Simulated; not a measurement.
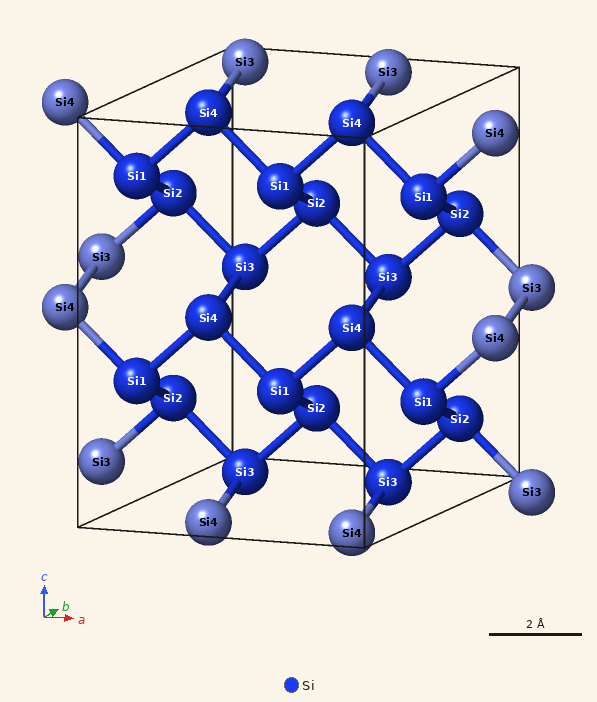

*The input geometry (ball-and-stick view of the 2 × 2 repeat of the cell, with the vacuum cut short, seen slightly off an axis; neighbours outside the cell are drawn fainter; atoms are numbered from 1 in the order of the input).*

Near neighbours in the crystal (not all of them lie inside the picture): Si has 3 Si at 2.27 to 2.29 Å.

**Run report: Si, geometry relaxation (part 1 of 2)**

System: Si (4 atoms in the cell).
Method: DFT PBEsol, scalar-relativistic, plane waves, PAW, no spin polarisation.

The structure was made by swapping elements on the sites of another compound; it need not be a known phase. It belongs to a series of runs on one base structure; here: P -> Si on all its sites, cell and atoms relaxed. Figures and captions count atoms from 1; the log counts them from 0 in places.

Log
```
Engine: dft, x86_64-unknown-linux-gnu
Pseudopotentials: kind: paw
Pseudopotential: Si, paw, valence charge 4, recommended cutoff 420 eV (normal), Si.paw
Functional definition: PBEsol
  exchange = pbesol_x
  correlation = pbesol_c
Crystal: 4 atoms, lattice volume = 545.958 Å³
Basis set: ecut = 420 eV, 10767 PW (Γ), exchange–correlation on 48×480×64 points (8 copies of the dense FFT grid, shifted against one another)
Bands: 12, of which v1, the nominal top of the filled ones, is band 8 counted from 1 (7 counted from 0)
Symmetry: 8 space group operations
Space group: Pmna (ITA 53), of the structure as read, at distance tolerance 8.2e-5 Å
k-points: 12 of 24
Non-local potential: Si, projectors of the file, l = 0: 2, l = 1: 2, l = 2: 2
PAW form: soft (Blöchl's): semilocal exchange-correlation on the pseudo side does not see the compensation charge
PAW frozen core: Si, regenerated for the run's functional, and the local potential with it (the file was generated under x = pbe(κ = 0.804, μ = 0.2195149727645171), c = pbe(β = 0.06672455060314922))
PAW one-centre angular grid: Si, 110 points (default); XC on 64 Gauss nodes
Initial density: superposition of atomic densities (neutral atoms: chi_scale 0, normalization atom), corrected by the library's trained network
Initial wavefunctions: pseudopotential atomic-orbital guess
Functional: x = pbesol(κ = 0.804, μ = 0.12345679012345678), c = pbesol(β = 0.046)
SCF iter   1: F=—  HF=-2481.892411 eV  |F-HF|=—  |Δ(HF+E_count)|=         —  Δρ=1.35e-3  dr2=1.86e-2  ethr=1.77e-3  ⟨swp⟩=9.8  Hψ=1347  notcnv=0
preconditioner: auto → LDOS  [insulator: Δε(μ)=0.118 eV  Ē_g=6.864 eV  σ=0.100 eV  W_gap=0.60  n_scr=30 (ndim 8)  ℏωp=6.4 eV  f_vac=0.789  D(μ)=2.09/eV (n_scr^D=8)  ε∞_Penn≈1.9  β→1.0]
SCF iter   2: F=—  HF=-2481.890423 eV  |F-HF|=—  |Δ(HF+E_count)|=   1.99e-3  Δρ=6.24e-4  dr2=4.87e-3  ethr=1.16e-4  ⟨swp⟩=2.4  Hψ=336  notcnv=0
SCF iter   3: F=—  HF=-2481.890167 eV  |F-HF|=—  |Δ(HF+E_count)|=   2.56e-4  Δρ=1.98e-4  dr2=9.01e-4  ethr=3.04e-5  ⟨swp⟩=2.1  Hψ=220  notcnv=0
SCF iter   4: F=—  HF=-2481.890050 eV  |F-HF|=—  |Δ(HF+E_count)|=   1.18e-4  Δρ=5.49e-5  dr2=6.45e-5  ethr=5.63e-6  ⟨swp⟩=2.6  Hψ=232  notcnv=0
SCF iter   5: F=—  HF=-2481.890065 eV  |F-HF|=—  |Δ(HF+E_count)|=   1.52e-5  Δρ=8.84e-6  dr2=1.44e-6  ethr=4.03e-7  ⟨swp⟩=2.4  Hψ=218  notcnv=0
SCF iter   6: F=-2481.890066 eV  HF=-2481.890065 eV  |F-HF|=1.00e-7  |Δ(HF+E_count)|=   6.79e-7  Δρ=1.87e-6  dr2=3.76e-8  ethr=6.25e-10  ⟨swp⟩=8.8  Hψ=1019  notcnv=0
SCF 1 converged in 6 iterations: F = -2481.890066 eV  dr2 = 3.76e-8
  greatest PAW one-centre occupation: 0.689 electrons in one spin orbital (limit 2), on the Si atom at site 3 (counted from 0), in its partial waves of l = 0
relax step   1: F+E_penalty+E_count = -2481.89006553 eV  Δ(F+E_penalty+E_count) = +0.000e0 eV  max|allowed force component| = 1.054e0 eV/Å  Δτ_max = 0.0000 Å  P = +0.784 GPa  Ω = 545.958 Å³  (6 SCF iters, dr2 threshold 1.00e-7 eV, accepted)
Crystal: 4 atoms, lattice volume = 549.797 Å³
Basis set: ecut = 420 eV, 10759 PW (Γ), exchange–correlation on 48×480×64 points (8 copies of the dense FFT grid, shifted against one another)
Initial density: handed on by an earlier stage of this run
Initial wavefunctions: those handed on with the density
iter 1 solved again at ethr=1.42e-4 eV; its pass at ethr=3.10e-3 eV (dr2=2.27e-2 eV) is discarded
SCF iter   1: F=—  HF=-2482.085889 eV  |F-HF|=—  |Δ(HF+E_count)|=         —  Δρ=1.51e-3  dr2=2.28e-2  ethr=1.42e-4  ⟨swp⟩=1.3  Hψ=1302  notcnv=0
preconditioner: auto → LDOS  [metal: Δε(μ)=0.053 eV  Ē_g=6.710 eV  σ=0.100 eV  W_gap=0.29  n_scr=30 (ndim 8)  ℏωp=6.3 eV  f_vac=0.790  D(μ)=3.83/eV (n_scr^D=12)  β→1.0]
SCF iter   2: F=—  HF=-2482.078295 eV  |F-HF|=—  |Δ(HF+E_count)|=   7.59e-3  Δρ=7.64e-4  dr2=3.98e-3  ethr=1.42e-4  ⟨swp⟩=2.5  Hψ=239  notcnv=0
SCF iter   3: F=—  HF=-2482.078837 eV  |F-HF|=—  |Δ(HF+E_count)|=   5.42e-4  Δρ=1.79e-4  dr2=5.67e-4  ethr=2.48e-5  ⟨swp⟩=2.3  Hψ=228  notcnv=0
SCF iter   4: F=—  HF=-2482.078817 eV  |F-HF|=—  |Δ(HF+E_count)|=   1.95e-5  Δρ=6.72e-5  dr2=4.61e-5  ethr=3.54e-6  ⟨swp⟩=2.2  Hψ=219  notcnv=0
SCF iter   5: F=—  HF=-2482.078801 eV  |F-HF|=—  |Δ(HF+E_count)|=   1.58e-5  Δρ=1.51e-5  dr2=3.72e-6  ethr=2.88e-7  ⟨swp⟩=2.6  Hψ=240  notcnv=0
SCF iter   6: F=-2482.078804 eV  HF=-2482.078804 eV  |F-HF|=5.39e-7  |Δ(HF+E_count)|=   2.51e-6  Δρ=4.82e-6  dr2=2.10e-7  ethr=2.50e-9  ⟨swp⟩=6.2  Hψ=921  notcnv=0
SCF 2 converged in 6 iterations: F = -2482.078804 eV  dr2 = 2.10e-7
  greatest PAW one-centre occupation: 0.685 electrons in one spin orbital (limit 2), on the Si atom at site 3 (counted from 0), in its partial waves of l = 0
relax step   2: F+E_penalty+E_count = -2482.07880448 eV  Δ(F+E_penalty+E_count) = -1.887e-1 eV  max|allowed force component| = 6.546e-1 eV/Å  Δτ_max = 0.0335 Å  P = +0.231 GPa  Ω = 549.797 Å³  energy of the carried Pulay correction = -9.511e-5 eV  (6 SCF iters, dr2 threshold 4.00e-7 eV, accepted)
Crystal: 4 atoms, lattice volume = 528.905 Å³
Basis set: ecut = 420 eV, 10323 PW (Γ), exchange–correlation on 48×480×64 points (8 copies of the dense FFT grid, shifted against one another)
iter 1 solved again at ethr=8.25e-4 eV; its pass at ethr=3.10e-3 eV (dr2=1.32e-1 eV) is discarded
SCF iter   1: F=—  HF=-2482.559398 eV  |F-HF|=—  |Δ(HF+E_count)|=         —  Δρ=3.25e-3  dr2=1.26e-1  ethr=8.25e-4  ⟨swp⟩=1.0  Hψ=1411  notcnv=0
preconditioner: auto → LDOS  [metal: Δε(μ)=0.063 eV  Ē_g=6.700 eV  σ=0.100 eV  W_gap=0.32  n_scr=22 (ndim 8)  ℏωp=6.5 eV  f_vac=0.786  D(μ)=4.56/eV (n_scr^D=14)  β→1.0]
SCF iter   2: F=—  HF=-2482.530322 eV  |F-HF|=—  |Δ(HF+E_count)|=   2.91e-2  Δρ=2.14e-3  dr2=4.58e-2  ethr=7.87e-4  ⟨swp⟩=3.4  Hψ=313  notcnv=0
SCF iter   3: F=—  HF=-2482.529562 eV  |F-HF|=—  |Δ(HF+E_count)|=   7.60e-4  Δρ=3.43e-4  dr2=1.26e-3  ethr=2.87e-4  ⟨swp⟩=2.2  Hψ=283  notcnv=0
SCF iter   4: F=—  HF=-2482.529708 eV  |F-HF|=—  |Δ(HF+E_count)|=   1.46e-4  Δρ=8.91e-5  dr2=6.80e-5  ethr=7.86e-6  ⟨swp⟩=2.2  Hψ=255  notcnv=0
SCF iter   5: F=—  HF=-2482.529718 eV  |F-HF|=—  |Δ(HF+E_count)|=   9.53e-6  Δρ=2.38e-5  dr2=7.76e-6  ethr=4.25e-7  ⟨swp⟩=2.6  Hψ=239  notcnv=0
SCF iter   6: F=—  HF=-2482.529720 eV  |F-HF|=—  |Δ(HF+E_count)|=   2.68e-6  Δρ=5.65e-6  dr2=4.65e-7  ethr=4.85e-8  ⟨swp⟩=2.3  Hψ=212  notcnv=0
SCF iter   7: F=-2482.529722 eV  HF=-2482.529722 eV  |F-HF|=1.70e-7  |Δ(HF+E_count)|=   1.46e-6  Δρ=1.31e-6  dr2=2.06e-8  ethr=2.50e-9  ⟨swp⟩=8.2  Hψ=839  notcnv=0
SCF 3 converged in 7 iterations: F = -2482.529722 eV  dr2 = 2.06e-8
  greatest PAW one-centre occupation: 0.681 electrons in one spin orbital (limit 2), on the Si atom at site 3 (counted from 0), in its partial waves of l = 0
relax step   3: F+E_penalty+E_count = -2482.52972205 eV  Δ(F+E_penalty+E_count) = -4.509e-1 eV  max|allowed force component| = 6.737e-1 eV/Å  Δτ_max = 0.0988 Å  P = -0.470 GPa  Ω = 528.905 Å³  energy of the carried Pulay correction = +4.307e-4 eV  (7 SCF iters, dr2 threshold 4.00e-7 eV, accepted)
Crystal: 4 atoms, lattice volume = 500.758 Å³
Basis set: ecut = 420 eV, 9781 PW (Γ), exchange–correlation on 48×480×64 points (8 copies of the dense FFT grid, shifted against one another)
iter 1 solved again at ethr=2.51e-4 eV; its pass at ethr=3.10e-3 eV (dr2=4.02e-2 eV) is discarded
SCF iter   1: F=—  HF=-2483.226135 eV  |F-HF|=—  |Δ(HF+E_count)|=         —  Δρ=2.52e-3  dr2=4.00e-2  ethr=2.51e-4  ⟨swp⟩=1.5  Hψ=1428  notcnv=0
preconditioner: auto → LDOS  [insulator: Δε(μ)=0.235 eV  Ē_g=6.853 eV  σ=0.100 eV  W_gap=0.89  n_scr=16 (ndim 8)  ℏωp=6.6 eV  f_vac=0.784  D(μ)=0.47/eV (n_scr^D=4)  ε∞_Penn≈1.9  β→1.0]
SCF iter   2: F=—  HF=-2483.220182 eV  |F-HF|=—  |Δ(HF+E_count)|=   5.95e-3  Δρ=1.16e-3  dr2=1.78e-2  ethr=2.50e-4  ⟨swp⟩=2.4  Hψ=288  notcnv=0
SCF iter   3: F=—  HF=-2483.215736 eV  |F-HF|=—  |Δ(HF+E_count)|=   4.45e-3  Δρ=3.15e-4  dr2=1.61e-3  ethr=1.11e-4  ⟨swp⟩=2.3  Hψ=227  notcnv=0
SCF iter   4: F=—  HF=-2483.215448 eV  |F-HF|=—  |Δ(HF+E_count)|=   2.88e-4  Δρ=7.96e-5  dr2=8.25e-5  ethr=1.01e-5  ⟨swp⟩=2.0  Hψ=214  notcnv=0
SCF iter   5: F=—  HF=-2483.215554 eV  |F-HF|=—  |Δ(HF+E_count)|=   1.05e-4  Δρ=1.71e-5  dr2=1.75e-6  ethr=5.15e-7  ⟨swp⟩=2.1  Hψ=233  notcnv=0
SCF iter   6: F=-2483.215559 eV  HF=-2483.215558 eV  |F-HF|=3.35e-7  |Δ(HF+E_count)|=   4.85e-6  Δρ=2.73e-6  dr2=7.83e-8  ethr=2.50e-9  ⟨swp⟩=9.8  Hψ=994  notcnv=0
SCF 4 converged in 6 iterations: F = -2483.215559 eV  dr2 = 7.83e-8
  greatest PAW one-centre occupation: 0.677 electrons in one spin orbital (limit 2), on the Si atom at site 3 (counted from 0), in its partial waves of l = 0
relax step   4: F+E_penalty+E_count = -2483.21555882 eV  Δ(F+E_penalty+E_count) = -6.858e-1 eV  max|allowed force component| = 8.364e-1 eV/Å  Δτ_max = 0.1024 Å  P = -0.910 GPa  Ω = 500.758 Å³  energy of the carried Pulay correction = +1.172e-3 eV  (6 SCF iters, dr2 threshold 4.00e-7 eV, accepted)
Crystal: 4 atoms, lattice volume = 470.876 Å³
Basis set: ecut = 420 eV, 9237 PW (Γ), exchange–correlation on 48×480×64 points (8 copies of the dense FFT grid, shifted against one another)
iter 1 solved again at ethr=3.22e-4 eV; its pass at ethr=3.10e-3 eV (dr2=5.16e-2 eV) is discarded
SCF iter   1: F=—  HF=-2483.753530 eV  |F-HF|=—  |Δ(HF+E_count)|=         —  Δρ=2.46e-3  dr2=5.65e-2  ethr=3.22e-4  ⟨swp⟩=1.1  Hψ=1348  notcnv=0
preconditioner: auto → LDOS  [insulator: Δε(μ)=0.517 eV  Ē_g=7.087 eV  σ=0.100 eV  W_gap=0.81  n_scr=16 (ndim 8)  ℏωp=6.8 eV  f_vac=0.785  D(μ)=1.76/eV (n_scr^D=8)  ε∞_Penn≈1.9  β→1.0]
SCF iter   2: F=—  HF=-2483.743727 eV  |F-HF|=—  |Δ(HF+E_count)|=   9.80e-3  Δρ=1.41e-3  dr2=2.62e-2  ethr=3.22e-4  ⟨swp⟩=3.1  Hψ=312  notcnv=0
SCF iter   3: F=—  HF=-2483.739466 eV  |F-HF|=—  |Δ(HF+E_count)|=   4.26e-3  Δρ=2.70e-4  dr2=1.52e-3  ethr=1.64e-4  ⟨swp⟩=2.3  Hψ=249  notcnv=0
SCF iter   4: F=—  HF=-2483.739285 eV  |F-HF|=—  |Δ(HF+E_count)|=   1.81e-4  Δρ=9.01e-5  dr2=6.24e-5  ethr=9.52e-6  ⟨swp⟩=2.1  Hψ=234  notcnv=0
SCF iter   5: F=—  HF=-2483.739423 eV  |F-HF|=—  |Δ(HF+E_count)|=   1.38e-4  Δρ=2.07e-5  dr2=4.65e-6  ethr=3.90e-7  ⟨swp⟩=2.1  Hψ=236  notcnv=0
SCF iter   6: F=-2483.739431 eV  HF=-2483.739430 eV  |F-HF|=3.98e-7  |Δ(HF+E_count)|=   7.61e-6  Δρ=4.31e-6  dr2=8.21e-8  ethr=2.50e-9  ⟨swp⟩=8.0  Hψ=1011  notcnv=0
the search or the solves at the SCF's close seem to have found levels that the self-consistency loop had missed (the run counts 1). By its estimate they hold under 1e-12 electrons; where the run keeps them, the occupations were computed again with them
SCF 5 converged in 6 iterations: F = -2483.739431 eV  dr2 = 8.21e-8
  greatest PAW one-centre occupation: 0.668 electrons in one spin orbital (limit 2), on the Si atom at site 3 (counted from 0), in its partial waves of l = 0
relax step   5: F+E_penalty+E_count = -2483.73943084 eV  Δ(F+E_penalty+E_count) = -5.239e-1 eV  max|allowed force component| = 4.669e-1 eV/Å  Δτ_max = 0.0964 Å  P = -0.867 GPa  Ω = 470.876 Å³  energy of the carried Pulay correction = +2.005e-3 eV  (6 SCF iters, dr2 threshold 4.00e-7 eV, accepted)
Crystal: 4 atoms, lattice volume = 424.696 Å³
Basis set: ecut = 420 eV, 8279 PW (Γ), exchange–correlation on 48×480×64 points (8 copies of the dense FFT grid, shifted against one another)
iter 1 solved again at ethr=2.53e-3 eV; its pass at ethr=3.10e-3 eV (dr2=4.04e-1 eV) is discarded
SCF iter   1: F=—  HF=-2483.658518 eV  |F-HF|=—  |Δ(HF+E_count)|=         —  Δρ=6.80e-3  dr2=4.18e-1  ethr=2.53e-3  ⟨swp⟩=1.0  Hψ=1520  notcnv=0
preconditioner: auto → LDOS  [insulator: Δε(μ)=0.561 eV  Ē_g=7.778 eV  σ=0.100 eV  W_gap=0.76  n_scr=18 (ndim 8)  ℏωp=7.2 eV  f_vac=0.792  D(μ)=1.59/eV (n_scr^D=8)  ε∞_Penn≈1.9  β→1.0]
SCF iter   2: F=—  HF=-2483.589821 eV  |F-HF|=—  |Δ(HF+E_count)|=   6.87e-2  Δρ=4.68e-3  dr2=2.56e-1  ethr=2.53e-3  ⟨swp⟩=4.2  Hψ=384  notcnv=0  defer=1
SCF iter   3: F=—  HF=-2483.534904 eV  |F-HF|=—  |Δ(HF+E_count)|=   5.49e-2  Δρ=7.21e-4  dr2=8.33e-3  ethr=1.60e-3  ⟨swp⟩=3.2  Hψ=358  notcnv=0  defer=1
SCF iter   4: F=—  HF=-2483.533118 eV  |F-HF|=—  |Δ(HF+E_count)|=   1.79e-3  Δρ=3.11e-4  dr2=4.96e-4  ethr=5.20e-5  ⟨swp⟩=2.5  Hψ=282  notcnv=0  defer=1
SCF iter   5: F=—  HF=-2483.533353 eV  |F-HF|=—  |Δ(HF+E_count)|=   2.35e-4  Δρ=7.09e-5  dr2=2.74e-5  ethr=3.10e-6  ⟨swp⟩=2.6  Hψ=243  notcnv=0  defer=1
SCF iter   6: F=—  HF=-2483.533297 eV  |F-HF|=—  |Δ(HF+E_count)|=   5.62e-5  Δρ=1.09e-5  dr2=4.06e-7  ethr=2.50e-9  ⟨swp⟩=10.3  Hψ=1167  notcnv=0
SCF iter   7: F=-2483.533300 eV  HF=-2483.533299 eV  |F-HF|=5.13e-7  |Δ(HF+E_count)|=   2.26e-6  Δρ=2.14e-6  dr2=7.65e-9  ethr=2.50e-9  ⟨swp⟩=7.7  Hψ=779  notcnv=0
SCF 6 converged in 7 iterations: F = -2483.533300 eV  dr2 = 7.65e-9
  greatest PAW one-centre occupation: 0.676 electrons in one spin orbital (limit 2), on the Si atom at site 3 (counted from 0), in its partial waves of l = 0
relax step   6: F+E_penalty+E_count = -2483.53329952 eV  Δ(F+E_penalty+E_count) = +2.061e-1 eV  max|allowed force component| = 1.220e0 eV/Å  Δτ_max = 0.1781 Å  P = +1.751 GPa  Ω = 424.696 Å³  energy of the carried Pulay correction = +3.393e-3 eV  (7 SCF iters, dr2 threshold 4.00e-7 eV, rejected (line search))
Crystal: 4 atoms, lattice volume = 452.552 Å³
Basis set: ecut = 420 eV, 8861 PW (Γ), exchange–correlation on 48×480×64 points (8 copies of the dense FFT grid, shifted against one another)
iter 1 solved again at ethr=1.51e-3 eV; its pass at ethr=3.10e-3 eV (dr2=2.42e-1 eV) is discarded
SCF iter   1: F=—  HF=-2483.958649 eV  |F-HF|=—  |Δ(HF+E_count)|=         —  Δρ=4.94e-3  dr2=2.40e-1  ethr=1.51e-3  ⟨swp⟩=1.0  Hψ=1257  notcnv=0
preconditioner: auto → LDOS  [insulator: Δε(μ)=0.317 eV  Ē_g=7.181 eV  σ=0.100 eV  W_gap=0.75  n_scr=16 (ndim 8)  ℏωp=7.0 eV  f_vac=0.791  D(μ)=1.50/eV (n_scr^D=8)  ε∞_Penn≈1.9  β→1.0]
SCF iter   2: F=—  HF=-2483.921420 eV  |F-HF|=—  |Δ(HF+E_count)|=   3.72e-2  Δρ=3.56e-3  dr2=1.47e-1  ethr=1.50e-3  ⟨swp⟩=4.1  Hψ=366  notcnv=0  defer=1
SCF iter   3: F=—  HF=-2483.888353 eV  |F-HF|=—  |Δ(HF+E_count)|=   3.31e-2  Δρ=4.17e-4  dr2=1.92e-3  ethr=9.16e-4  ⟨swp⟩=3.1  Hψ=367  notcnv=0  defer=1
SCF iter   4: F=—  HF=-2483.888198 eV  |F-HF|=—  |Δ(HF+E_count)|=   1.54e-4  Δρ=1.88e-4  dr2=2.24e-4  ethr=1.20e-5  ⟨swp⟩=2.4  Hψ=277  notcnv=0  defer=1
SCF iter   5: F=—  HF=-2483.888301 eV  |F-HF|=—  |Δ(HF+E_count)|=   1.03e-4  Δρ=4.51e-5  dr2=1.53e-5  ethr=1.40e-6  ⟨swp⟩=2.5  Hψ=232  notcnv=0  defer=1
SCF iter   6: F=—  HF=-2483.888418 eV  |F-HF|=—  |Δ(HF+E_count)|=   1.17e-4  Δρ=8.38e-6  dr2=3.57e-7  ethr=9.57e-8  ⟨swp⟩=2.2  Hψ=231  notcnv=0  defer=1
SCF iter   7: F=—  HF=-2483.888429 eV  |F-HF|=—  |Δ(HF+E_count)|=   1.14e-5  Δρ=1.83e-6  dr2=1.64e-8  ethr=2.23e-9  ⟨swp⟩=2.1  Hψ=243  notcnv=0  defer=1
iter 8 did not close the SCF: its close was put off until two iterations running show no level that it waits for move by more than its bar (scf_convergence_deferred on its scf_iter line)
SCF iter   8: F=-2483.888429 eV  HF=-2483.888429 eV  |F-HF|=1.49e-8  |Δ(HF+E_count)|=   1.05e-7  Δρ=3.24e-7  dr2=7.45e-10  ethr=2.50e-11  ⟨swp⟩=9.8  Hψ=927  notcnv=0
iter 9 did not close the SCF: its close was put off until two iterations running show no level that it waits for move by more than its bar (scf_convergence_deferred on its scf_iter line)
SCF iter   9: F=-2483.888429 eV  HF=-2483.888429 eV  |F-HF|=1.99e-9  |Δ(HF+E_count)|=   1.32e-8  Δρ=7.83e-8  dr2=4.12e-11  ethr=4.65e-12  ⟨swp⟩=3.1  Hψ=583  notcnv=0
SCF iter  10: F=-2483.888429 eV  HF=-2483.888429 eV  |F-HF|=6.82e-12  |Δ(HF+E_count)|=   2.00e-9  Δρ=5.17e-9  dr2=2.01e-13  ethr=1.00e-12  ⟨swp⟩=2.7  Hψ=463  notcnv=0
SCF 7 converged in 10 iterations: F = -2483.888429 eV  dr2 = 2.01e-13
  greatest PAW one-centre occupation: 0.669 electrons in one spin orbital (limit 2), on the Si atom at site 3 (counted from 0), in its partial waves of l = 0
```

The PBEsol cell relaxation behind this (4 atoms in its input) took 78 s of wall time on one thread of AMD EPYC 7R43 (Zen 3), with a peak memory of 0.6 GiB. Launch command: `dft run input.yaml --threads 1 --pin off --max-ram 2560MiB --backend cpu --events-out ev --progress --plain --runs-dir out`. The host was shared with other jobs. The program was a development build.
